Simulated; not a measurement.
MnSb, space group P6_3/mmc: magnon branches.

Computed with an electronic-structure code: PBEsol; plane-wave spin-polarised DFT, collinear, default PAW files, exchange couplings from one run's states. Run with cutoff 420 eV, 12×12×8 k-mesh, Fermi-Dirac occupations, smearing width 0.1 eV, search for lower states off, 12×12×8 mesh for the sums, bands up to c45, starting moments 3.4 3.4 0 0 μB. The run is spin-polarised, with a total moment of 6.67 μB a cell. The program's warnings: stability check not made. Functional: PBEsol. The state is ferromagnetic and need not be the lowest. Couplings at constrained moments. The cell is a database entry; whether it is the phase that this substance takes at low temperature was not checked, so the results belong to this structure alone. The program's own search for lower states was off in the run that this rests on.

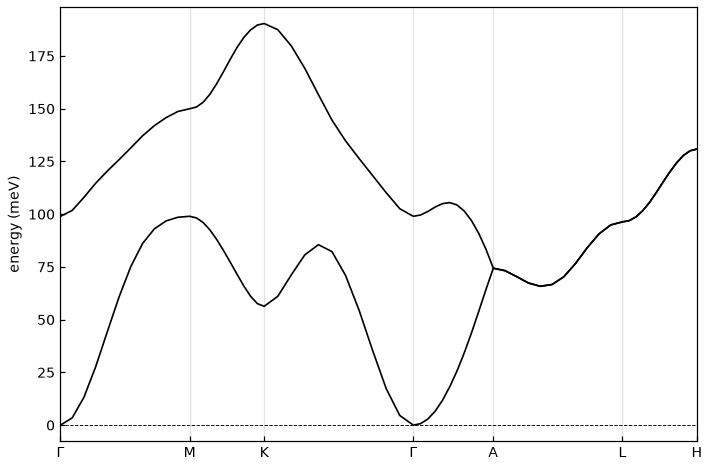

Magnon branches along the path.

What does this show?

On this path the spectrum ends at 190 meV (at K). No branch goes negative on this path. Without anisotropy a common turn of all spins costs nothing, so the lowest branch starts at zero at Γ. It rises as q², as in a ferromagnet.

Measured cost: 15 min on 4 threads of Arm Neoverse V2, shared host (SCF, exchange couplings and bands, from a saved state, PBEsol, spin-polarised, MnSb, 4 atoms, k-mesh 12×12×8, cutoff 420 eV). The earlier runs whose files it reads are not counted.

[Hosts, paths, dates, database ids (printed as entryN), source tags and the programs' standing remarks are cut or masked in the printed files.]

[Where a cell is said to come from a database of computed structures, the database is the Materials Project.]
